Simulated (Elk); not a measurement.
# TeAs: 7 runs along one coordinate

System: TeAs (2 atoms in the cell).
Method: Kohn-Sham DFT of a periodic cell, LDA, APW+lo converged, no spin polarisation (Elk 11.2.3 (patched build)).

The 7 runs differ only in the geometry, by an even scaling of the cell at fixed fractional positions. The structure derives from a Materials Project entry.

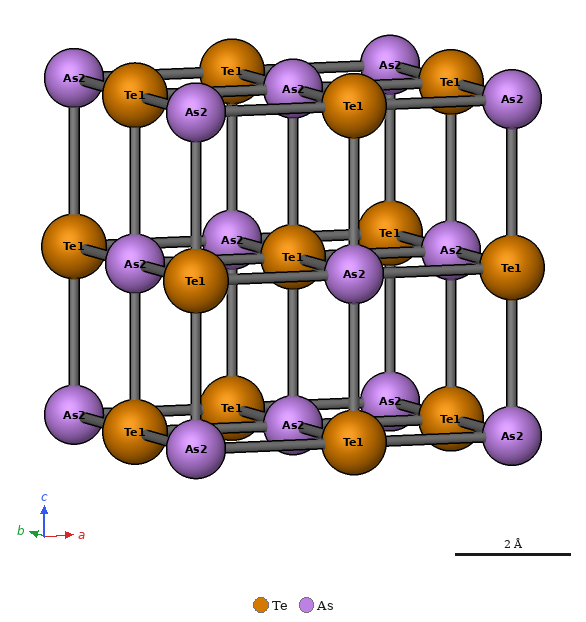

Figure 1. The structure of run 4 (ball-and-stick view of the cell 4 times as large as that of the calculation, set on its symmetry axes, seen slightly off an axis; atoms are numbered from 1 in the order of the input). An atom can appear more than once, as a periodic image.

### Input of run 4
```
tasks
  0

xctype
  3

rgkmax
  10.0

gmaxvr
  20.0

lmaxapw
  10

lmaxo
  8

nrmtscf
  1.5

nxlo
  2

lorbcnd
  .true.

nempty
  8

epspot
  1e-06

epsengy
  1e-05

maxscl
  120

stype
  3

swidth
  0.001837466

tforce
  .true.

sppath
  './'

avec
  0.00000000000 5.60807785909 5.60807785909
  5.60807785909 0.00000000000 5.60807785909
  5.60807785909 5.60807785909 0.00000000000

atoms
  2
  'Te.in'
  1
  0.5000000000 0.5000000000 0.5000000000   0.000 0.000 0.000
  'As.in'
  1
  0.0000000000 0.0000000000 0.0000000000   0.000 0.000 0.000

ngridk
  8 8 8
```

Command:
```bash
OMP_NUM_THREADS=2 elk
```

Run 2 has the same physical settings and fractional positions; its lattice vectors (Å) are:
```
   0.000000    2.927558    2.927558
   2.927558    0.000000    2.927558
   2.927558    2.927558    0.000000
```

### Results, with one run withheld

```tsv
run	volume per atom (Å³)	free energy per atom, from the lowest run given (meV)
1	24.568	0.00
2	25.091	?
3	25.614	8.68
4	26.136	19.58
5	26.659	34.17
6	27.182	52.12
7	27.705	73.03
```

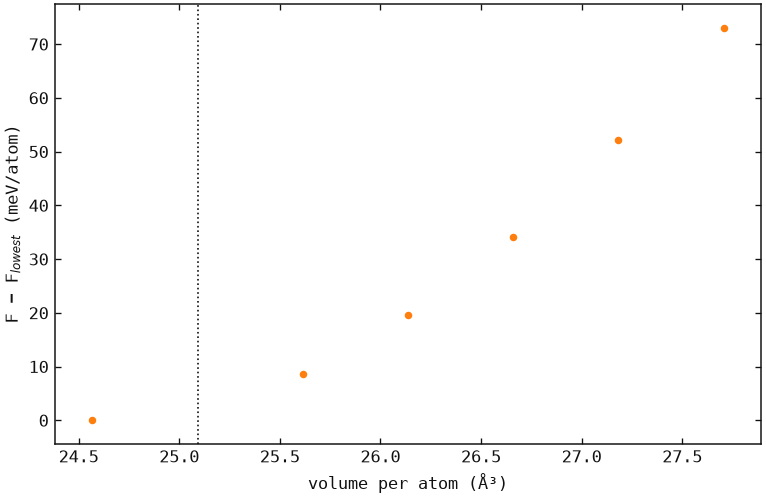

Figure 2. Free energy per atom of the runs given; the dotted line marks run 2.

What should run 2 give?

A cubic polynomial in V^(−2/3) (the Birch–Murnaghan form), fitted to the 6 runs given, misses them by at most 0.02 meV per atom. With x = V^(−2/3) − 0.11314 Å⁻², it reads F = 23.151 − 9201.9 x + 9.0373e+05 x² + 1.882e+06 x³ (meV per atom). At run 2 it gives 1.99 meV per atom, and the run itself gives 2.03. The fit has its minimum at 24.623 Å³ per atom, where V d²F/dV² gives 75.3 GPa: the bulk modulus at this level, since symmetry fixes the shape and the positions.

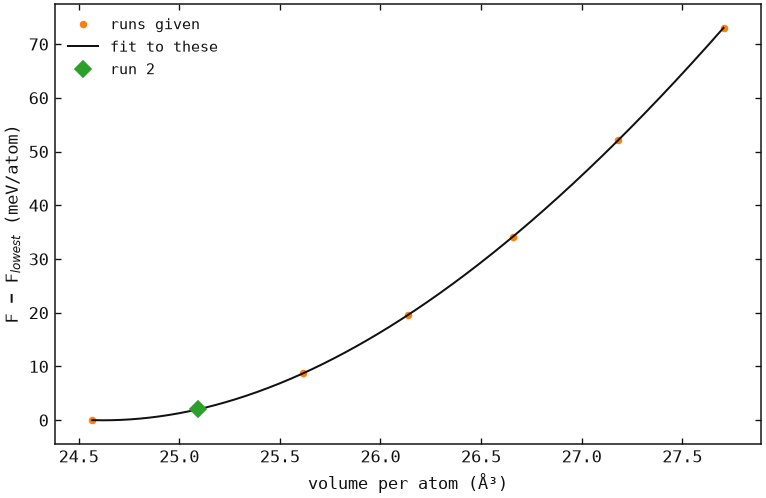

Figure 3. The fit and the withheld run.

### End of the output (run 2)
```
[...]
 core                        :    54.00000000
 valence                     :    31.00000000
 interstitial                :    3.773202061
 muffin-tins (core leakage)
  species : 1 (Te)
   atom 1                    :    49.89543113     (  0.4053748579E-03)
  species : 2 (As)
   atom 1                    :    31.33136681     (  0.1433711140E-03)
 total in muffin-tins        :    81.22679794
 total calculated charge     :    84.99940989
 total charge                :    85.00000000
 error                       :   0.5901069648E-03

┌──────────────────────────────┐
│ Self-consistent loop stopped │
└──────────────────────────────┘

Warning : core states of species 1 leak from the muffin-tin :   0.4053748579E-03

Warning : core states of species 2 leak from the muffin-tin :   0.1433711140E-03

Wrote STATE.OUT

Forces :
 species :    1 (Te)
  atom :    1
   Hellmann-Feynman          :     0.00000000   -0.00000000    0.00000000
   IBS                       :    -0.00000000    0.00000000    0.00000000
   total force               :    -0.00000000   -0.00000000    0.00000000
   total magnitude           :     0.00000000
 species :    2 (As)
  atom :    1
   Hellmann-Feynman          :     0.00000000    0.00000000   -0.00000000
   IBS                       :     0.00000000    0.00000000    0.00000000
   total force               :     0.00000000    0.00000000   -0.00000000
   total magnitude           :     0.00000000
```

The program warns: core states of species 1 leak from the muffin-tin; core states of species 2 leak from the muffin-tin.

Cost: 7 timed runs behind this (LDA equation of state; inputs of 2 atoms) took 30 to 35 s of wall time each (median 33 s), on 2 threads of Arm Neoverse V2. The hosts were shared with other jobs.
